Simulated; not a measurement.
# Mg_In in InP (F-43m): charge-transition levels and formation energies

Charge states of Mg_In in InP (F-43m), set against the band edges. Model: a cell of 54 host atoms with 1 In taken out and 1 Mg put in.

Main program and level: unnamed code; place-levels on r2SCAN runs: charge-transition levels and formation energies with image-charge correction and potential alignment at the atomic sites; PAW set soft_1.

In doubt: warnings of the run leave room for a lower electronic state (in some of the runs), so energies may not be the lowest and differences between runs may mislead.

## 1. Set-up

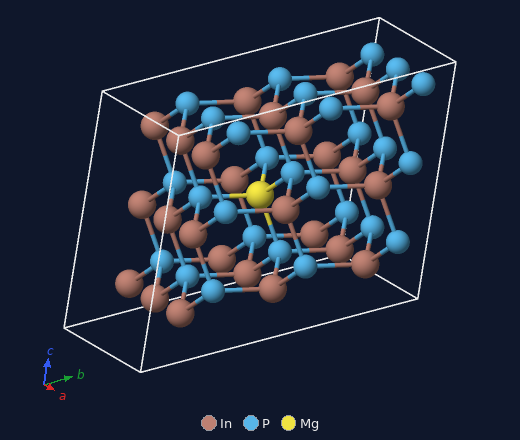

The starting structure, seen slightly off an axis (indium pink, phosphorus blue, magnesium yellow).

The cell holds 54 atoms: 26 In, 27 P and 1 Mg. Cell: a = 12.532 Å, b = 12.532 Å, c = 12.532 Å, α = 60.0°, β = 60.0°, γ = 60.0°. It derives from InP (space group F-43m). Nearest the centre at fractional (0.333, 0.667, 0.667): Mg35 at 0.00 Å, P34 at 2.56 Å, P36 at 2.56 Å, P30 at 2.56 Å, P18 at 2.56 Å, In33 at 4.18 Å, In13 at 4.18 Å, In25 at 4.18 Å.

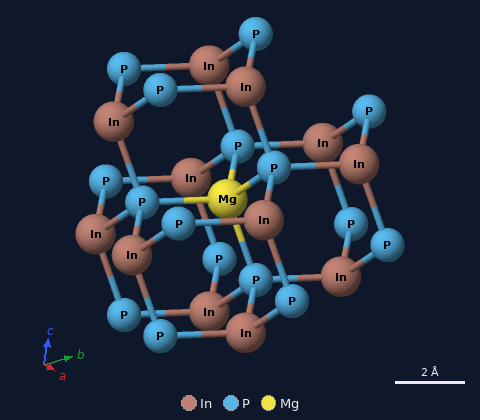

The atoms within 5 Å of the centre.

Structure file:

```xyz
54
Lattice="0.0000 8.8613 8.8613 8.8613 0.0000 8.8613 8.8613 8.8613 0.0000" Properties=species:S:1:pos:R:3 pbc="T T T"
In    0.0000    0.0000    0.0000
P     1.4769    1.4769    1.4769
In    2.9538    2.9538    0.0000
P     4.4307    4.4307    1.4769
In    5.9076    5.9076    0.0000
P     7.3844    7.3844    1.4769
In    2.9538    0.0000    2.9538
P     4.4307    1.4769    4.4307
In    5.9076    2.9538    2.9538
P     7.3844    4.4307    4.4307
In    8.8613    5.9076    2.9538
P    10.3382    7.3844    4.4307
In    5.9076    0.0000    5.9076
P     7.3844    1.4769    7.3844
In    8.8613    2.9538    5.9076
P    10.3382    4.4307    7.3844
In   11.8151    5.9076    5.9076
P    13.2920    7.3844    7.3844
In    0.0000    2.9538    2.9538
P     1.4769    4.4307    4.4307
In    2.9538    5.9076    2.9538
P     4.4307    7.3844    4.4307
In    5.9076    8.8613    2.9538
P     7.3844   10.3382    4.4307
In    2.9538    2.9538    5.9076
P     4.4307    4.4307    7.3844
In    5.9076    5.9076    5.9076
P     7.3844    7.3844    7.3844
In    8.8613    8.8613    5.9076
P    10.3382   10.3382    7.3844
In    5.9076    2.9538    8.8613
P     7.3844    4.4307   10.3382
In    8.8613    5.9076    8.8613
P    10.3382    7.3844   10.3382
Mg   11.8151    8.8613    8.8613
P    13.2920   10.3382   10.3382
In    0.0000    5.9076    5.9076
P     1.4769    7.3844    7.3844
In    2.9538    8.8613    5.9076
P     4.4307   10.3382    7.3844
In    5.9076   11.8151    5.9076
P     7.3844   13.2920    7.3844
In    2.9538    5.9076    8.8613
P     4.4307    7.3844   10.3382
In    5.9076    8.8613    8.8613
P     7.3844   10.3382   10.3382
In    8.8613   11.8151    8.8613
P    10.3382   13.2920   10.3382
In    5.9076    5.9076   11.8151
P     7.3844    7.3844   13.2920
In    8.8613    8.8613   11.8151
P    10.3382   10.3382   13.2920
In   11.8151   11.8151   11.8151
P    13.2920   13.2920   13.2920
```

Known beforehand: the electronic dielectric constant, 11.88, and the static one, 14.87, computed on the host (DFPT, PBEsol, on the r2SCAN cell), and a cell off the functional's own equilibrium shifts the ionic part.

The cell's shortest repeat is 12.5 Å.

## 2. Charge states

Levels follow from differences of total energies between charge states, each relaxed by itself.

Each atom starts 0.05 Å or so off its site in a random direction: a symmetric start keeps its symmetry, and would miss off-centre moves and Jahn–Teller distortions. Forces are taken on a 2×2×2 shifted mesh. The cell holds 1 electron more than the neutral one, with a uniform background that keeps it neutral on the whole.

The sampling was tested on the host first: at the k-points planned (1x1x1 shifted 0.25 0.25 0.25) its energy lies 0.084 eV an atom from the dense-mesh value, so the final energies take a denser sampling.

One of the inputs; charge, spin and start change from state to state.

qm1.relax/input.yaml reads:

```yaml
crystal:
  lattice:
    - [0.0, 2.95377763, 2.95377763]
    - [2.95377763, 0.0, 2.95377763]
    - [2.95377763, 2.95377763, 0.0]
  atoms:
    - { symbol: In, position: [0.0, 0.0, 0.0] }
    - { symbol: P, position: [0.25, 0.25, 0.25] }
  supercell: [3, 3, 3]
  defects: [{ substitution: { at: 34, symbol: Mg } }]
total_charge: -1
basis:
  ecutwfc: 500
  xc_grid: 2
hamiltonian:
  xc: r2scan
  pseudopotentials: { kind: paw, paw: { folder: soft_1 } }
kpoints:
  mp_grid: { grid: [2, 2, 2], shift: [0.5, 0.5, 0.5] }
scf:
  occupations: { method: fixed }
  max_iter: 80
output:
  forces: true
  charged_corrections: { epsilon: 11.88, static_epsilon: 14.87 }
relax:
  f_tol: 0.02
  max_steps: 80
  random_displacement: { amplitude: 0.05, seed: 8072 }
checkpoint:
  write: "../qm1.relax.run"
  compress: false
  write_wavefunctions: true
  write_every: 100000
```

Started as:

```bash
dft run input.yaml --threads 4 --pin off --max-ram 15073MiB --backend cpu --events-out ev --progress --plain --runs-dir out
```

The run of this state that the levels use, under r2SCAN:

qm1.point/input.yaml reads:

```yaml
crystal:
  checkpoint: "../qm1.relax.run"
  host: checkpoint
total_charge: -1
basis:
  ecutwfc: 500
  xc_grid: 2
hamiltonian:
  xc: r2scan
  pseudopotentials: { kind: paw, paw: { folder: soft_1 } }
kpoints:
  mp_grid: { grid: [2, 2, 2], shift: [0.5, 0.5, 0.5] }
scf:
  occupations: { method: fixed }
  max_iter: 80
output:
  forces: true
  eigenvalues: true
  charged_corrections:
    epsilon: 11.88
    static_epsilon: 14.87
    defect_position: [0.333333, 0.666667, 0.666667]
  eigenstates: { localisation: true }
  populations: true
  band_densities: [{ bands: [v1, v1] }, { bands: [c1, c1] }]
  write_density: true
  write_potential: true
  volumetric_format: npy
checkpoint:
  read: "../qm1.relax.run"
  write: "../qm1.point.run"
  compress: false
  write_wavefunctions: false
  write_every: 100000
```

Relaxations under r2SCAN at a 2×2×2 shifted mesh; times on 4 threads of Arm Neoverse V2, shared host:

```tsv
charge	moment (μB)	occupations	outcome	steps	largest displacement against the far atoms (Å)	time
−1	0	fixed	converged	4	0.04	7.1 min
0	1	fixed	converged	5	0.04	22 min
+1	0	fixed	converged	6	0.05	12 min
+1	2	fixed	converged	4	0.03	18 min
```

Single points under r2SCAN at a 2×2×2 shifted mesh; times on 4 threads of Arm Neoverse V2, shared host:

```tsv
charge	moment (μB)	occupations	outcome	time
−1	0	fixed	converged	96 s
0	1	fixed	converged	3.3 min
+1	0	fixed	converged	97 s
+1	2	fixed	converged	3.1 min
```

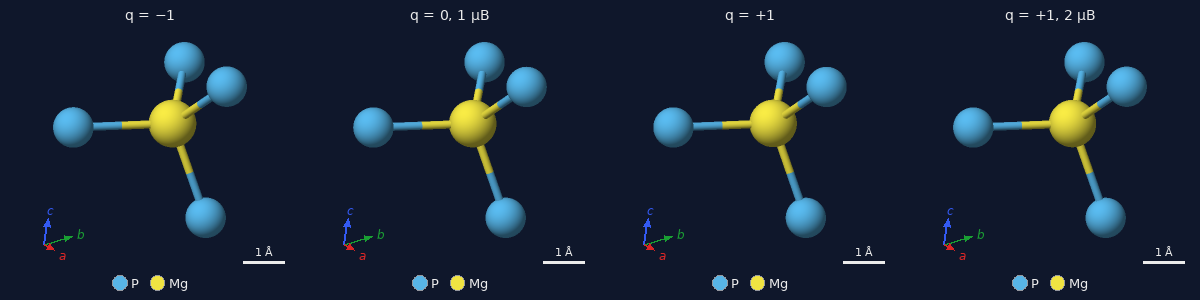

The structures near the centre after relaxation with r2SCAN, by charge.

Distances (Å) from Mg35 to the nearest atoms after relaxation with r2SCAN:

```tsv
charge	moment (μB)	1.	2.	3.	4.	5.	6.
−1	0	P 2.52	P 2.52	P 2.52	P 2.52	In 4.15	In 4.15
0	1	P 2.52	P 2.53	P 2.53	P 2.54	In 4.15	In 4.15
+1	0	P 2.51	P 2.54	P 2.54	P 2.55	In 4.15	In 4.15
+1	2	P 2.53	P 2.54	P 2.54	P 2.54	In 4.15	In 4.15
```

## 3. Placing the levels, r2SCAN

A charged cell interacts with its images and the background, and its potential has another zero than the host's. place-levels removes the first by a point-charge model, screened by the static dielectric constant since the ions have relaxed around the charge, and the second by comparing potentials at atoms far from the defect.

The host is a run of the defect-free crystal in the same cutoffs, grids and k-points, so that basis and sampling errors cancel in part in the differences. The host is run in a cell of 2 atoms on a matching mesh. Its band edges are searched through the zone by a band path, so the gap is smaller than, or equal to, that on the mesh. Chemical potentials are energies per atom of In (body-centred tetragonal) and Mg (hcp), run with the same functional and cutoff.

levels.point.yaml reads:

```yaml
host:
  run: host.point.run
states: [qm1.point.run, q0_M1.point.run, qp1.point.run, qp1_M2.point.run]
geometry_from:
  qm1.point.run: qm1.relax.run
  q0_M1.point.run: q0_M1.relax.run
  qp1.point.run: qp1.relax.run
  qp1_M2.point.run: qp1_M2.relax.run
  host.point.run: host.relax.run
chemical_potentials:
  In:
    energy: -5611.882005
    dataset: <sha256 of the dataset>
  Mg:
    energy: -1926.407918
    dataset: "<sha256 of the dataset>"
epsilon: 11.88
static_epsilon: 14.87
vertical:
  - { from: qm1.point.run, to: qm1.point_neutral.run }
  - { from: qp1.point.run, to: qp1.point_neutral.run }
```

Started as:

```bash
dft place-levels levels.point.yaml -- --threads 4 --pin off --max-ram 15073MiB
```

Numbers of over 12 decimals in the logs are rounded to 6 here.

Output:

```text
[... repeated set-up lines and file paths are left out, and long positions are rounded to six places ...]
(+1/0) 0.000 eV above the valence edge (-0.226 eV without the band-filling correction), 1.022 eV under the conduction edge; not on the lower envelope
(0/-1) 0.009 eV beneath the valence edge (-0.072 eV without the band-filling correction), in the valence band; not on the lower envelope
(+1/-1) 0.005 eV beneath the valence edge (-0.149 eV without the band-filling correction), in the valence band: charges between them are lowest nowhere
formation energy of charge +1: +0.320 eV with the Fermi level at the valence edge
formation energy of charge 0: +0.320 eV with the Fermi level at the valence edge
formation energy of charge -1: +0.311 eV with the Fermi level at the valence edge
vertical -1 to 0: no energy, since no alignment is typed
  the change from vertical[0].from (qm1.point.run) to vertical[0].to (qm1.point_neutral.run): by its potential at epsilon 11.88 it stands at 0.408 0.747 0.745, with an rms radius of about 6.1 Å (3.6 3.4 3.6 Å across the planes of the cell's vectors); [...]
vertical +1 to 0: no energy, since no alignment is typed
  the change from vertical[1].from (qp1.point.run) to vertical[1].to (qp1.point_neutral.run): by its potential at epsilon 11.88 it stands at 0.411 0.749 0.746, with an rms radius of about 6.7 Å (3.9 3.9 3.9 Å across the planes of the cell's vectors); [...]
  edges by r2scan, gap 1.022 eV; the host is sampled to repeats of 25.06 Å
  the defect's cells are sampled to repeats of 25.06 Å, like sampling
  charge +1: -168359.1271 eV with its correction of -0.125 eV, at epsilon 14.87, aligned at sites: -0.2507 eV, mean over 19 atomic sites at or beyond 6.27 Å from the defect at [0.3333, 0.6667, 0.6667], with +0.000000 for the charge's moments and without [...]
  charge 0: +0.000 eV for its dipole among its images, +0.000 omitted
  charge -1: -168346.3200 eV with its correction of +0.237 eV, at epsilon 14.87, aligned at sites: -0.1116 eV, mean over 19 atomic sites at or beyond 6.27 Å from the defect at [0.3333, 0.6667, 0.6667], with +0.000000 for the charge's moments and without [...]
  charge +1: states[3] (qp1_M2.point.run) stands 0.075 eV higher, with a moment of 2.00 μB against 0.00
  of states[2] (qp1.point.run): it parts from the run at its places by a charge that spreads by about 3.9 Å along one vector (1.8 Å or more is wide), by its potential at epsilon 11.88, taken for that of held ions (one typed too small widens it), where the [...]
  of states[1] (q0_M1.point.run): a band-filling correction moves a carrier to the host's band edge, which changes its energy by -0.063 eV; band_overlap_at_count; stability_check_not_made; of the run under geometry_from: band_overlap_at_count
  of states[0] (qm1.point.run): it parts from the run at its places by a charge that spreads by about 3.6 Å along one vector (1.8 Å or more is wide), by its potential at epsilon 11.88, taken for that of held ions (one typed too small widens it), where the [...]
  of states[3] (qp1_M2.point.run): how wide its charge is, is not read beside other atoms or cores, and a band state would take no correction. [...]
  of vertical[0].from (qm1.point.run): it parts from the run at its places by a charge that spreads by about 3.6 Å along one vector (1.8 Å or more is wide), by its potential at epsilon 11.88, taken for that of held ions (one typed too small widens it), where [...]
  of vertical[0].to (qm1.point_neutral.run): band_overlap_at_count; stability_check_not_made
  of vertical[1].from (qp1.point.run): band_overlap_at_count; of the run under geometry_from: band_overlap_at_count; of the run under geometry_from: earlier_solves_read_negative; [...]
  of vertical[1].to (qp1.point_neutral.run): band_overlap_at_count; stability_check_not_made
```

Wall time 0.31 s (4 threads of Arm Neoverse V2, shared host).

Levels between the charges placed, in eV above the valence top:

```tsv
	gap (eV)	(+1/0)	(0/−1)
r2SCAN	1.02	0.00	-0.01
```

Corrections by state:

```tsv
charge	moment (μB)	image terms and alignment (eV)	band filling (eV)	ε used	over the lowest of its charge, as the program ranks them, band filling apart (eV)
+1	0.0	-0.125	-0.288	14.87	0.000
0	1.0	0.000	-0.063	-	0.000
−1	0.0	0.237	-	14.87	0.000
+1	2.0	-0.122	-	14.87	0.075
```

The charged structures listed were also run neutral, and place-levels reads from each pair, by the potential or the spins, how wide the charge is by which they differ; that can be the carrier of either run.

```tsv
charge	rms radius (Å)	spread where it is widest against the cell (Å)	wide from (Å)	reading
+1	6.7	3.92	1.77	wide
−1	6.1	3.60	1.77	wide
```

The neutral runs of these pairs need not share the spin of the lowest neutral state, and very wide values only mean spread over the cell.

From the program's caveats on the states, each cut to its opening words:

- charge +1: it parts from the run at its places by a charge that spreads by about 3.9 Å along one vector (1.8 Å or more is wide), by its potential at epsilon 11.88, taken [...]
- charge +1: a band-filling correction moves a carrier to the host's band edge, which changes its energy by -0.288 eV
- charge +1, 0 (1 μB): filled levels lie above empty ones at the fixed electron count
- charge 0 (1 μB): a band-filling correction moves a carrier to the host's band edge, which changes its energy by -0.063 eV
- charge 0 (1 μB), +1 (2 μB): flagged: stability check not made
- charge −1: it parts from the run at its places by a charge that spreads by about 3.6 Å along one vector (1.8 Å or more is wide), by its potential at epsilon 11.88, taken [...]
- charge +1 (2 μB): how wide its charge is, is not read beside other atoms or cores, and a band state would take no correction
- charge +1 (2 μB): its moments are held at its close (magnetization.spin_locking), by a field of 0.028 eV a Bohr magneton, and its energy and levels are of the state that this [...]

Chemical potentials of the elements' reference phases, run alike. Formation energies (elemental references), with the Fermi level at the valence top and at the conduction bottom (gap 1.02 eV):

```tsv
charge	at valence top (eV)	at conduction bottom (eV)	correction included (eV)
+1	0.32	1.34	-0.41
0	0.32	0.32	-0.06
−1	0.31	-0.71	0.24
```

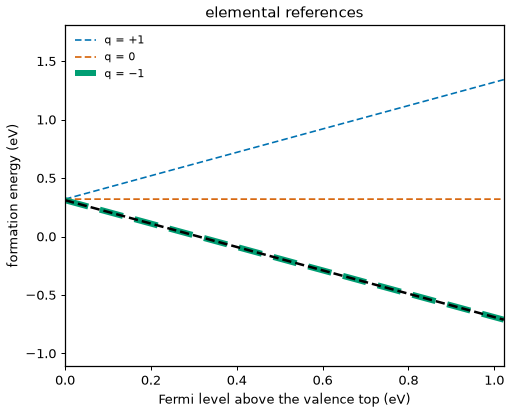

Formation energy against Fermi level; the thick line follows the lowest charge state.

The charge transition levels (eV, zero at the valence-band top of the host):

```tsv
	conduction bottom	valence top
Mg_In	1.02	0.00
```

```tsv
	level	energy (eV)
Mg_In	(+1/−1)	0.00
```

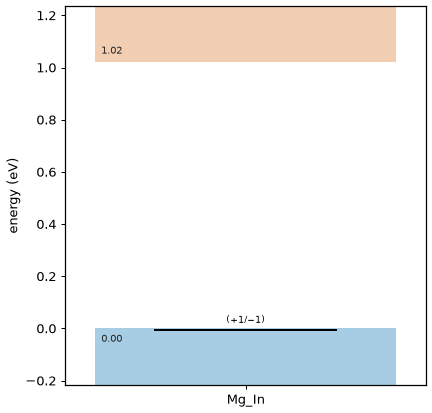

Charge transition levels. Shaded: valence and conduction bands.

## 4. Outcome

* gap of the host: 1.02 eV (r2SCAN)
* level (plus 1/0): 0.00 eV above the valence top, not a change between lowest states (-0.23 eV above the valence top without the band-filling term)
* level (0/minus 1): 0.01 eV below the valence top, not a change between lowest states (-0.07 eV above the valence top without the band-filling term)
* lowest of the charges placed, just above the valence top (0.02 eV): −1
* lowest of the charges placed, just below the conduction bottom (0.02 eV): −1
* lowest formation energy at mid-gap of the charges run, elemental references: -0.20 eV

Of the charges placed (−1, 0 and +1), −1 is the lowest from 0.02 eV above the valence top to 0.02 eV below the conduction bottom, a gap of 1.02 eV. Charges below −1 were not placed, so these runs say nothing of levels that involve them. States placed: +1 at 0 μB and 2 μB; 0 at 1 μB; −1 at 0 μB. Other spin states or structures, where not listed, weren't placed. The program finds carriers beyond a band edge of the host and adds a band-filling term at charge 0 (-0.06 eV) and +1 (-0.29 eV); steps to such a charge show no bound level, and a defect level inside a band would be read the same way. Mg is taken at its element; compounds, which aren't counted here, bound the chemical potentials and would shift these formation energies. Limits: r2SCAN makes the gap too small and tends to spread out bound carriers; spin–orbit coupling, which can matter with heavy atoms, is left out.

[Logs are printed without paths, hosts, clocks, repeated set-up lines and the standing remarks that a program may print on its own settings, such as how far it seeks lower states.]

[Hosts, paths, dates, database ids (printed as entryN), source tags and the programs' standing remarks are cut or masked in the printed files.]

[Where a table of states has a column of steps, it counts the stored structures, which are thinned; the runs took as many ionic steps or more.]

[A defect's name tells the site on which it was built; relaxed atoms can leave that site.]

[For some hosts the program warned that the k-mesh of the response run may be too coarse for force constants and the static dielectric constant; such warnings are not shown here.]
